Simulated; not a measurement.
# C vacancy in MgB₂C₂: how the atoms around it move

A C vacancy in MgB₂C₂, a crystal with space group Pnnm: neutral, in a supercell of 79 atoms. The atoms were relaxed with PBEsol.

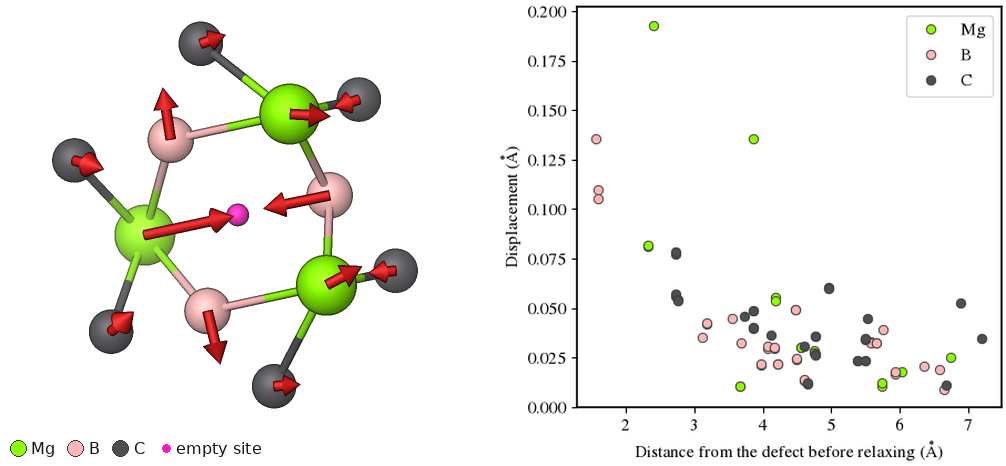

Left: the surroundings of the defect before relaxing, with arrows 8 times as long as the displacements. Right: how far each atom moves.

The nearest neighbours of the empty site are three B. Some of them move toward it and others away: B from 1.57–1.59 Å to 1.44–1.69 Å. The largest displacement is 0.19 Å; beyond 4.3 Å, half the shortest distance between a defect and its periodic image, no atom moves by more than 0.07 Å.

Run time: 27 s on 4 threads of Arm Neoverse V2, shared host (relaxation of atoms, PBEsol, Mg16B32C31, 79 atoms, k-mesh 1×1×1, cutoff 420 eV).
